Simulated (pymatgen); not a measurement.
# Diffraction lines of PrSbTe

PrSbTe is tetragonal, space group P4/nmm (No. 129). What is shown is a simulation from the crystal structure: neutrons of 2.41 Å, from 10° to 120°, kinematic theory, B factors of 1.0 to 1.3 Å². Lines under 0.5 % of the strongest are left out.

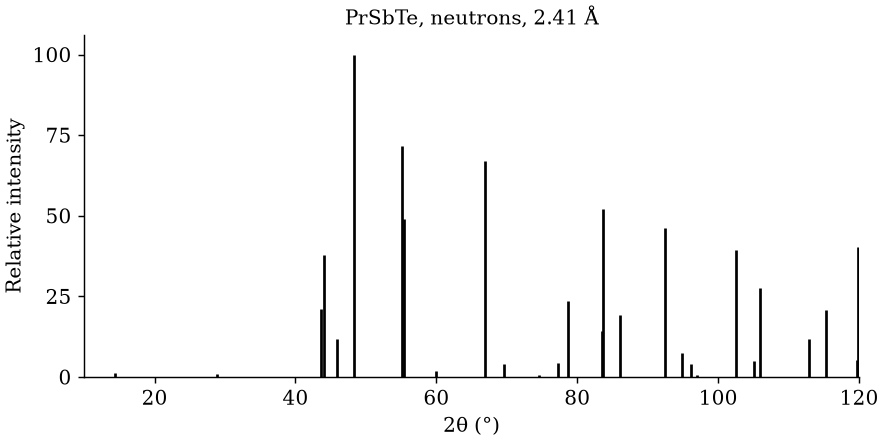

## Questions

1. Which spacing of lattice planes gives the strongest line?
2. (200) stands at 66.97° and (003) at 44.00°. What are a and c of this tetragonal cell?
3. Where would the line at 83.65° stand with neutrons of 1.15 Å?

## Answers

1. d = λ / (2 sin θ) = 2.4100 / (2 × sin 24.180°) = 2.942 Å; the planes are (111).
2. (200) gives a = d√(h² + k²) = 2.184 × 2.000 = 4.37 Å; (003) gives c = 3d = 3 × 3.217 = 9.65 Å.
3. The spacing stays at 1.807 Å, so sin θ = 1.15 / (2 × 1.807) = 0.3182 and 2θ = 37.1°.

The run (pymatgen, neutron powder pattern, PrSbTe) took 1.5 s on 1 thread of Arm Neoverse V1, shared host.
